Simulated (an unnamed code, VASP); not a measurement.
**Cross-check of SnS2 (Berndtite-2T) between VASP and the unnamed code**

One calculation is typed for both programs; each brings its own data sets and cutoff. How far apart do they land?

Method: plane waves, with VASP 6.6.1 beside it; band structure at PBE0 and band structure at HSE06, spin-orbit coupling, in the unnamed code.

The database entry behind the starting cell differs from later determinations by our own check (c about 0.5 % short), so it need not match the best structure at ambient conditions.

### Step 1. The starting structure

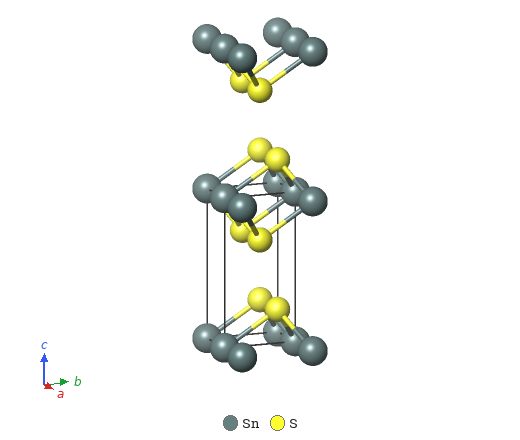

Start, viewed slightly off an axis; tin teal, sulfur yellow. 2×1×2 cells are drawn. Bonds to atoms that aren't drawn are left out. Some periodic images of atoms are drawn too.

### Step 2. VASP: band structure, PBE0

Levels along a path test the potential and the projectors away from the mesh points.

Lines of VASP's logs that name or quote its potential files are left out.

Input file INCAR:

```
SYSTEM = SnS2
PREC = Accurate
ENCUT = 400
EDIFF = 1E-06
NELM = 100
ISMEAR = 0
SIGMA = 0.02
LREAL = .FALSE.
ALGO = Normal
LHFCALC = .TRUE.
AEXX = 0.25
GGA = PE
LASPH = .TRUE.
NBANDS = 19
PRECFOCK = Fast
HFRCUT = -1
LORBIT = 11
LWAVE = .FALSE.
LCHARG = .FALSE.
KPAR = 4
```

Input file POSCAR:

```
SnS2
1.0
    3.6390000000      0.0000000000      0.0000000000
   -1.8195000000      3.1514664444      0.0000000000
    0.0000000000      0.0000000000      5.8680000000
Sn S
1 2
Direct
    0.0000000000      0.0000000000      0.0000000000
    0.3333333333      0.6666666667      0.2500000000
    0.6666666667      0.3333333333      0.7500000000
```

Input file KPOINTS:

```
Automatic mesh
0
Gamma
4 4 3
0 0 0
```

Input file KPOINTS_OPT:

```
Line mode
6
Line-mode
Reciprocal
  0.00000000   0.00000000   0.00000000 GAMMA
  0.50000000   0.00000000   0.00000000 M

  0.50000000   0.00000000   0.00000000 M
  0.33333333   0.33333333   0.00000000 K

  0.33333333   0.33333333   0.00000000 K
  0.00000000   0.00000000   0.00000000 GAMMA

  0.00000000   0.00000000   0.00000000 GAMMA
  0.00000000   0.00000000   0.50000000 A

  0.00000000   0.00000000   0.50000000 A
  0.50000000   0.00000000   0.50000000 L

  0.50000000   0.00000000   0.50000000 L
  0.33333333   0.33333333   0.50000000 H

  0.33333333   0.33333333   0.50000000 H
  0.00000000   0.00000000   0.50000000 A

  0.50000000   0.00000000   0.50000000 L
  0.50000000   0.00000000   0.00000000 M

  0.33333333   0.33333333   0.00000000 K
  0.33333333   0.33333333   0.50000000 H
```

Potentials, in the order of the species: Sn_d and S (PBE family, release 64).

Command:

```sh
> mpirun -np 4 vasp_std
```

Numbers of over 12 decimals in the logs are rounded to 6 here.

Log:

```text
[banner, memory and clock lines left out]
running    4 mpi-ranks, on    1 nodes
 distrk:  each k-point on    1 cores,    4 groups
 distr:  one band on    1 cores,    1 groups

 POSCAR found type information on POSCAR SnS
 POSCAR found :  2 types and       3 ions
 LDA part: xc-table for (Slater+PW92), standard interpolation
 found WAVECAR, reading the header
 POSCAR, INCAR and KPOINTS ok, starting setup
 FFT: planning ... GRIDC
 FFT: planning ... GRID_SOFT
 FFT: planning ... GRID
 HFRCUT set to (new)   9.170207
 reading WAVECAR
 the WAVECAR file was read successfully
 initial charge from wavefunction
 entering main loop
       N       E                     dE             d eps       ncg     rms          rms(c)
DAV:   1    -0.176553015160E+02   -0.17655E+02   -0.50771E-01   379   0.583E+00    0.154E+00
DAV:   2    -0.176680298102E+02   -0.12728E-01   -0.46558E-02   374   0.131E+00    0.103E+00
DAV:   3    -0.176672231445E+02    0.80667E-03   -0.36546E-03   528   0.445E-01    0.656E-01
DAV:   4    -0.176669488964E+02    0.27425E-03   -0.59024E-04   413   0.169E-01    0.379E-01
DAV:   5    -0.176668577196E+02    0.91177E-04   -0.98770E-05   391   0.826E-02    0.215E-01
DAV:   6    -0.176668223402E+02    0.35379E-04   -0.32886E-05   400   0.492E-02    0.119E-01
DAV:   7    -0.176668124786E+02    0.98616E-05   -0.12862E-05   408   0.264E-02    0.684E-02
DAV:   8    -0.176668095660E+02    0.29126E-05   -0.22838E-06   339   0.119E-02    0.411E-02
DAV:   9    -0.176668085873E+02    0.97872E-06   -0.54656E-07   198   0.704E-03
   1 F= -.17666809E+02 E0= -.17666809E+02  d E =-.602432E-16
 Start KPOINTS_OPT (optional k-point list driver)
k-point batch [1-9\54]
       N       E                     dE             ncg
DAV:   1     0.336364807936E+03   -0.42483E+04      351
DAV:   2    -0.165733352142E+04   -0.19937E+04      369
DAV:   3    -0.192133275630E+04   -0.26400E+03      399
DAV:   4    -0.193895115164E+04   -0.17618E+02      405
DAV:   5    -0.193936407537E+04   -0.41292E+00      491
DAV:   6    -0.193937052578E+04   -0.64504E-02      468
DAV:   7    -0.193937061421E+04   -0.88429E-04      521
DAV:   8    -0.193937061505E+04   -0.83550E-06      382
[...]
k-point batch [46-54\54]
       N       E                     dE             ncg
DAV:   1     0.905140791802E+02   -0.73096E+04      356
DAV:   2    -0.177894099048E+04   -0.18695E+04      359
DAV:   3    -0.199491906411E+04   -0.21598E+03      394
DAV:   4    -0.200432645697E+04   -0.94074E+01      443
DAV:   5    -0.200458032789E+04   -0.25387E+00      513
DAV:   6    -0.200458443572E+04   -0.41078E-02      484
DAV:   7    -0.200458449035E+04   -0.54628E-04      532
DAV:   8    -0.200458449084E+04   -0.49414E-06      393
```

OUTCAR, selected parts (step 2):

```text
ion  position               nearest neighbor table
   1  0.000  0.000  0.000-   2 2.56   3 2.56   3 2.56   2 2.56   3 2.56   2 2.56
   2  0.333  0.667  0.250-   1 2.56   1 2.56   1 2.56
   3  0.667  0.333  0.750-   1 2.56   1 2.56   1 2.56

  LATTYP: Found a hexagonal cell.
 ALAT       =     3.6390000000
 C/A-ratio  =     1.6125309151

 Subroutine GETGRP returns: Found 12 space group operations
 (whereof 12 operations were pure point group operations)

The static configuration has the point symmetry D_3d.

 Found      9 irreducible k-points:

   k-points           NKPTS =      9   k-points in BZ     NKDIM =     48   number of bands    NBANDS=     19

   dimension x,y,z NGX =    24 NGY =   24 NGZ =   40
   dimension x,y,z NGXF=    48 NGYF=   48 NGZF=   80

   ENCUT  =  400.0 eV  29.40 Ry    5.42 a.u.   5.93  5.93  9.57*2*pi/ulx,y,z

   NELECT =      26.0000    total number of electrons

 k-points in reciprocal lattice and weights: Automatic mesh
   0.00000000  0.00000000  0.00000000       0.021
   0.25000000  0.00000000  0.00000000       0.125
   0.50000000  0.00000000  0.00000000       0.062
   0.25000000  0.25000000  0.00000000       0.125
   0.00000000  0.00000000  0.33333333       0.042
   0.25000000  0.00000000  0.33333333       0.125
   0.00000000  0.25000000  0.33333333       0.125
   0.50000000  0.00000000  0.33333333       0.125
   0.25000000  0.25000000  0.33333333       0.250

  exchange ACFDT corr.  =         0.00000000  see jH, gK, PRB 81, 115126

 average (electrostatic) potential at core
       1 -95.4112       2 -81.6590       3 -81.6590

 E-fermi :   3.9123

 k-point     1 :       0.0000    0.0000    0.0000
  band No.  band energies     occupation
    ...
      9       3.0987      2.00000
     10       3.0987      2.00000
     11       3.4338      2.00000
     12       3.4338      2.00000
     13       3.8046      2.00000
     14       7.4997      0.00000
     15       9.1896      0.00000
     16      11.1293      0.00000
     17      11.1293      0.00000
     18      14.6535      0.00000
    ...

 k-point     2 :       0.2500    0.0000    0.0000
  band No.  band energies     occupation
    ...
      9      -0.0007      2.00000
     10       1.4638      2.00000
     11       1.7565      2.00000
     12       3.5909      2.00000
     13       3.6778      2.00000
     14       8.1437      0.00000
     15      10.3272      0.00000
     16      11.9268      0.00000
     17      12.0148      0.00000
     18      12.8941      0.00000
    ...

 k-point     3 :       0.5000    0.0000    0.0000
  band No.  band energies     occupation
    ...
      9      -1.0100      2.00000
     10       0.7419      2.00000
     11       0.9930      2.00000
     12       2.7086      2.00000
     13       3.5231      2.00000
     14       7.1142      0.00000
     15      10.0590      0.00000
     16      11.4666      0.00000
     17      11.8456      0.00000
     18      13.5166      0.00000
    ...

  energy-cutoff  :      400.00
  volume of cell :       67.30
      direct lattice vectors                 reciprocal lattice vectors
     3.639000000  0.000000000  0.000000000     0.274800769  0.158656298  0.000000000
    -1.819500000  3.151466444  0.000000000     0.000000000  0.317312596  0.000000000
     0.000000000  0.000000000  5.868000000     0.000000000  0.000000000  0.170415815

 POSITION                                       TOTAL-FORCE (eV/Angst)
 -----------------------------------------------------------------------------------
      0.00000      0.00000      0.00000        -0.000000     -0.000000     -0.000000
     -0.00000      2.10098      1.46700         0.000000     -0.000000     -0.307421
      1.81950      1.05049      4.40100        -0.000000      0.000000      0.307421
 -----------------------------------------------------------------------------------
    total drift:                               -0.000002     -0.000002      0.000001

  FREE ENERGIE OF THE ION-ELECTRON SYSTEM (eV)
  ---------------------------------------------------
  free  energy   TOTEN  =       -17.6668085873 eV

  energy  without entropy=      -17.6668085873  energy(sigma->0) =      -17.66680859

 total charge
# of ion       s       p       d       tot
------------------------------------------
    1        0.993   1.067  10.168  12.228
    2        1.355   2.368   0.000   3.723
    3        1.355   2.368   0.000   3.723
--------------------------------------------------
tot          3.703   5.803  10.168  19.673

[... 3 further parts left out ...]
```

### Step 3. The unnamed code: band structure, PBE0

The unnamed code runs on its default PAW (the set named soft_2) files.

The same cell, functional, mesh and smearing now go to the unnamed code, which takes its cutoff from its data sets.

Input file input.yaml:

```yaml
crystal:
  lattice:
    - [3.639, 0.0, 0.0]
    - [-1.8195, 3.1514664444, 0.0]
    - [0.0, 0.0, 5.868]
  atoms:
    - { symbol: Sn, position: [0.0, 0.0, 0.0] }
    - { symbol: S, position: [0.3333333333, 0.6666666667, 0.25] }
    - { symbol: S, position: [0.6666666667, 0.3333333333, 0.75] }
hamiltonian:
  xc: pbe0
  pseudopotentials: { kind: paw }
kpoints:
  mp_grid: { grid: [4, 4, 3] }
  band_path:
    path:
      - [0.0, 0.0, 0.0]
      - [0.4, 0.0, 0.0]
      - [0.4, 0.2, 0.0]
      - [0.2, 0.2, 0.0]
      - [0.06667, 0.06667, 0.0]
      - [0.0, 0.0, 0.1]
      - [0.0, 0.0, 0.5]
      - [0.4, 0.0, 0.5]
      - [0.4, 0.2, 0.5]
      - [0.2, 0.2, 0.5]
      - [0.5, 0.0, 0.4]
      - [0.5, 0.0, 0.3]
      - [0.33333, 0.33333, 0.0]
      - [0.33333, 0.33333, 0.5]
    npoints: 1
scf:
  occupations: { method: gaussian, width: 0.02 }
  n_extra_bands: 7
output:
  forces: true
  stress: true
  eigenvalues: true
```

Command:

```sh
> dft run input.yaml --threads 4 --pin off --max-ram 9216MiB --backend cpu --events-out ev --progress --plain --runs-dir out
```

Log:

```text
Warning: output.stress: scf.convergence.dr2_threshold = 1e-7 eV (the SCF's general default) is looser than the 3e-10 eV advised for a printed stress (1e-10 eV for each atom of the cell: 3). What an SCF threshold leaves in a stress goes as its square root, and in the free energy as the threshold itself, and one threshold admits the most on a small cell: [figures from the program's tests cut] Set scf.convergence.dr2_threshold to 3e-10 eV or tighter. The threshold is an SCF's pass mark: one that does not reach it within its budget of iterations ends unconverged, or closes short of it on a stop that the run arms, and scf.convergence.dr2_threshold's page says what that costs each kind of run
Warning: output.stress: scf.exx.energy_threshold = 1e-6 eV is looser than the 3e-8 eV advised for a stress under a hybrid functional (1e-8 eV for each atom of the cell: 3). Every SCF of the exchange loop can meet its threshold on dr2 while the loop round them stops early: no threshold on dr2 bounds what that leaves in the stress. Set scf.exx.energy_threshold to 3e-8 eV or tighter. The threshold is the loop's pass mark: a loop that does not reach it within its budget of cycles ends unconverged, and scf.exx.energy_threshold's page has the law
scf.n_extra_bands = 7 over 13 filled bands (N_el = 26.0): the run solves 20 bands
Engine: dft, aarch64-unknown-linux-gnu
Pseudopotentials: kind: paw
Pseudopotential: Sn, paw, valence charge 14, recommended cutoff 420 eV (normal), Sn.paw
Pseudopotential: S, paw, valence charge 6, recommended cutoff 420 eV (normal), S.paw
Functional definition: PBE0
  parameter a = 0.25
  parameter kappa = 0.804
  parameter beta = 0.066725
  exchange = (1 - a)*pbe_x(kappa = kappa, mu = beta*pi^2/3) + a*exact_x
  correlation = pbe_c(beta = beta)
Crystal: 3 atoms, lattice volume = 67.295 Å³
Basis set: ecut = 420 eV, 1315 PW (Γ), exchange–correlation on 50×50×80 points (8 copies of the dense FFT grid, shifted against one another)
Bands: 20, of which v1, the nominal top of the filled ones, is band 13 counted from 1 (12 counted from 0)
Symmetry: 12 space group operations
Space group: P-3m1 (ITA 164), of the structure as read, at distance tolerance 4.1e-5 Å
k-points: 9 of 48
Non-local potential: Sn, projectors of the file, l = 0: 2, l = 1: 2, l = 2: 2, l = 3: 2
Non-local potential: S, projectors of the file, l = 0: 2, l = 1: 2, l = 2: 2
PAW form: soft (Blöchl's): semilocal exchange-correlation on the pseudo side does not see the compensation charge
PAW frozen core: Sn, regenerated for the run's functional, and the local potential with it (the file was generated under x = pbe(κ = 0.804, μ = 0.219515), c = pbe(β = 0.066725))
PAW frozen core: S, regenerated for the run's functional, and the local potential with it (the file was generated under x = pbe(κ = 0.804, μ = 0.219515), c = pbe(β = 0.066725))
PAW one-centre angular grid: Sn, 590 points (default); XC on 64 Gauss nodes
PAW one-centre angular grid: S, 110 points (default); XC on 64 Gauss nodes
Initial density: superposition of atomic densities (neutral atoms: chi_scale 0, normalization atom), corrected by the library's trained network
Initial wavefunctions: pseudopotential atomic-orbital guess
Functional: x = pbe(κ = 0.804, μ = 0.219515), c = pbe(β = 0.066725), warm-up for x = 0.75 pbe(κ = 0.804, μ = 0.219515) + 0.25 exact, c = pbe(β = 0.066725)
SCF iter   1: F=—  HF=-7829.319369 eV  |F-HF|=—  |Δ(HF+E_count)|=         —  Δρ=1.33e-3  dr2=1.21e-3  ethr=1.77e-3  ⟨swp⟩=13.8  Hψ=955  notcnv=0
preconditioner: auto → none  [insulator: Δε(μ)=1.424 eV  Ē_g=17.800 eV  σ=0.020 eV  W_gap=1.00  n_scr=22 (ndim 8)  ℏωp=23.1 eV  f_vac=0.022  D(μ)=0.00/eV (n_scr^D=0)]
SCF iter   2: F=—  HF=-7829.319712 eV  |F-HF|=—  |Δ(HF+E_count)|=   3.43e-4  Δρ=7.42e-4  dr2=2.89e-4  ethr=4.64e-6  ⟨swp⟩=5.1  Hψ=593  notcnv=0  defer=5
SCF iter   3: F=-7829.319831 eV  HF=-7829.319836 eV  |F-HF|=5.48e-6  |Δ(HF+E_count)|=   1.24e-4  Δρ=3.92e-4  dr2=1.12e-4  ethr=1.11e-6  ⟨swp⟩=3.3  Hψ=361  notcnv=0  defer=1
SCF 1 stopped early in 3 iterations: F = -7829.319831 eV  dr2 = 1.12e-4
  greatest PAW one-centre occupation: 0.993 electrons in one spin orbital (limit 2), on the Sn atom at site 0 (counted from 0), in its partial waves of l = 2
Initial density: handed on by an earlier stage of this run
Initial wavefunctions: those handed on with the density
Functional: x = 0.75 pbe(κ = 0.804, μ = 0.219515) + 0.25 exact, c = pbe(β = 0.066725)
Frozen-core exchange: fock
SCF iter   1: F=—  HF=-7834.216199 eV  |F-HF|=—  |Δ(HF+E_count)|=         —  Δρ=6.06e-3  dr2=1.75e-2  ethr=4.31e-6  ⟨swp⟩=7.1  Hψ=885  notcnv=0
preconditioner: auto → none  [insulator: Δε(μ)=2.995 eV  Ē_g=20.687 eV  σ=0.020 eV  W_gap=1.00  n_scr=22 (ndim 8)  ℏωp=23.1 eV  f_vac=0.023  D(μ)=0.00/eV (n_scr^D=0)]
SCF iter   2: F=—  HF=-7834.211761 eV  |F-HF|=—  |Δ(HF+E_count)|=   4.44e-3  Δρ=2.70e-3  dr2=5.01e-3  ethr=4.31e-6  ⟨swp⟩=4.0  Hψ=555  notcnv=0
SCF iter   3: F=—  HF=-7834.223806 eV  |F-HF|=—  |Δ(HF+E_count)|=   1.20e-2  Δρ=1.84e-3  dr2=2.54e-3  ethr=4.31e-6  ⟨swp⟩=4.0  Hψ=563  notcnv=0
iter 4 solved again at ethr=6.93e-8 eV; its pass at ethr=4.31e-6 eV (dr2=1.80e-5 eV) is discarded
SCF iter   4: F=—  HF=-7834.223101 eV  |F-HF|=—  |Δ(HF+E_count)|=   7.05e-4  Δρ=1.89e-4  dr2=9.43e-5  ethr=6.93e-8  ⟨swp⟩=3.0  Hψ=760  notcnv=0
SCF iter   5: F=—  HF=-7834.223445 eV  |F-HF|=—  |Δ(HF+E_count)|=   3.44e-4  Δρ=2.03e-4  dr2=5.15e-5  ethr=6.93e-8  ⟨swp⟩=4.0  Hψ=463  notcnv=0
SCF iter   6: F=-7834.223430 eV  HF=-7834.223433 eV  |F-HF|=2.51e-6  |Δ(HF+E_count)|=   1.27e-5  Δρ=3.91e-5  dr2=4.42e-6  ethr=6.93e-8  ⟨swp⟩=4.0  Hψ=373  notcnv=0
SCF 2 stopped early in 6 iterations: F = -7834.223430 eV  dr2 = 4.42e-6
  Residual-converged pass: ⟨swp⟩=4.3  Hψ=481  notcnv=0  max |occ|·‖R‖ = 6.2e-6 eV (tolerance 6.7e-6 eV)  dr2=4.49e-6  dr2_onsite=4.34e-8  max |Δocc| = 0.0e0
hybrid outer 1: dexx = +1.471e-2 eV, tail = 4.73e-5 eV
Frozen-core exchange: fock
SCF iter   1: F=—  HF=-7834.223306 eV  |F-HF|=—  |Δ(HF+E_count)|=         —  Δρ=2.22e-5  dr2=4.12e-7  ethr=9.10e-7  ⟨swp⟩=4.1  Hψ=430  notcnv=0
preconditioner: auto → none  [insulator: Δε(μ)=3.029 eV  Ē_g=20.740 eV  σ=0.020 eV  W_gap=1.00  n_scr=22 (ndim 8)  ℏωp=23.1 eV  f_vac=0.024  D(μ)=0.00/eV (n_scr^D=0)]
SCF iter   2: F=—  HF=-7834.223307 eV  |F-HF|=—  |Δ(HF+E_count)|=   7.61e-7  Δρ=1.43e-5  dr2=1.03e-7  ethr=1.29e-9  ⟨swp⟩=4.1  Hψ=510  notcnv=0
SCF iter   3: F=—  HF=-7834.223307 eV  |F-HF|=—  |Δ(HF+E_count)|=   2.39e-8  Δρ=5.81e-6  dr2=1.12e-8  ethr=3.36e-10  ⟨swp⟩=3.1  Hψ=350  notcnv=0
SCF iter   4: F=—  HF=-7834.223307 eV  |F-HF|=—  |Δ(HF+E_count)|=   3.54e-8  Δρ=1.60e-6  dr2=3.97e-9  ethr=2.73e-11  ⟨swp⟩=4.4  Hψ=532  notcnv=0  defer=1
SCF iter   5: F=-7834.223307 eV  HF=-7834.223307 eV  |F-HF|=1.36e-11  |Δ(HF+E_count)|=   1.32e-9  Δρ=2.56e-7  dr2=1.02e-10  ethr=1.43e-11  ⟨swp⟩=3.0  Hψ=335  notcnv=0
SCF 3 converged in 5 iterations: F = -7834.223307 eV  dr2 = 1.02e-10
  Residual-converged pass: ⟨swp⟩=3.8  Hψ=421  notcnv=0  max |occ|·‖R‖ = 5.4e-7 eV (tolerance 5.4e-7 eV)  dr2=1.02e-10  dr2_onsite=1.04e-11  max |Δocc| = 0.0e0
hybrid outer 2: dexx = +5.905e-7 eV, tail = 7.58e-9 eV, Δε = 2.34e-3 eV (about 5.14e-5 eV left of the loop's levels), ΔF = 5.48e-3 eV/Å (tail 5.61e-4)
NSCF: frozen V_eff on 14 k-points
hybrid SCF converged: 2 outer / 11 inner (+3 warm-up), last move |dexx| = 5.90e-7 eV, tail = 7.58e-9 eV
Stability not checked: this state was not tested for a lower state beside it, because the functional holds exact exchange (a hybrid, or Hartree-Fock), whose exchange loop this test does not read (fock_operator; see scf.lower_state_search)
Free energy (F): -7834.223307 eV
Frozen-core exchange: fock
Harris-Foulkes:  -7834.223307 eV  (|F-HF|=1.36e-11)
Internal energy: -7834.223307 eV  (E = F + TS)
E sigma→0 (E₀):  -7834.223307 eV
Fermi energy:    7.166277 eV
--- Per-component energies (eV) ---
  E_band       = -169.610472
  E_kinetic    = 400.571258
  E_local      = -1576.046053  (includes V_loc(G=0)·N_el)
  E_nonlocal   = 26.036151
  E_hartree    = 839.344689
  E_xc         = -440.617515
  E_vxc        = -207.897989  (∫ρ·V_xc dr)
  E_exx        = -69.938335  (= α·E_x^exact, valence–valence)
  E_paw        = -5414.012934  (= ΣΔE_a)
  E_vpaw       = -351.086490  (= ΣTr[D̂ρ^β])
  E_aug_tail   = 0.000002  (compensation charges beyond the density's cutoff)
  E_ewald      = -1599.657904
  E_core_change = 0.097335  (= ΣΔE_core)
  E_smearing   = -0.000000  (= −TS)
  E_closure    = 0.000000  (closes the sum)
  Σ components = -7834.223307   (vs F -7834.223307, Δ=0.00e0)
--- Forces (eV/Å), atoms counted from 1 ---
  atom   1  Sn     0.00000000     0.00000000     0.00000000
  atom   2  S      0.00000000     0.00000000    -0.29861078
  atom   3  S      0.00000000    -0.00000000     0.29861078
  max |Σ_I F_I| component: 5.55e-17 eV/Å
--- Stress (GPa, compression-positive) ---
        1.566740       0.000000       0.000000
        0.000000       1.566740      -0.000000
        0.000000      -0.000000       0.298001
  P = ⅓ Tr σ = 1.1438 GPa (11.438 kbar)
--- Band table (eV; the first three rows and the last of 9) ---
  k-point 0: bands = [... 9 lower, 4.9663, 5.3041, 5.3041, 5.6517, 9.3069, 10.9973, 12.9600, 12.9600, ... 3 higher]
  k-point 1: bands = [... 9 lower, 4.8878, 4.8878, 5.4220, 5.4220, 10.2900, 11.0721, 12.7350, 12.7350, ... 3 higher]
  k-point 2: bands = [... 9 lower, 3.3071, 3.6193, 5.4501, 5.5477, 9.9782, 12.1509, 13.7754, 13.8551, ... 3 higher]
  k-point 8: bands = [... 9 lower, 1.8361, 2.7289, 4.4841, 5.3345, 10.1319, 12.7598, 13.8181, 14.6752, ... 3 higher]
```

Run time: 22 s. Hardware: 4 threads of Arm Neoverse V2, shared host; peak memory 0.76 GiB.

Reading the cycles: dr2 is the Hartree energy of the density residual (eV), the measure of convergence; HF is the Harris–Foulkes estimate of the energy, which meets the free energy F at convergence.

(Continued in part 2 of 2.)

[Lines on the potential files, build, host, timing and source positions are cut from VASP's logs without a mark.]

[Logs are printed without paths, hosts, clocks, repeated set-up lines and the standing remarks that a program may print on its own settings, such as how far it seeks lower states.]

[Hosts, paths, dates, database ids (printed as entryN), source tags and the programs' standing remarks are cut or masked in the printed files.]
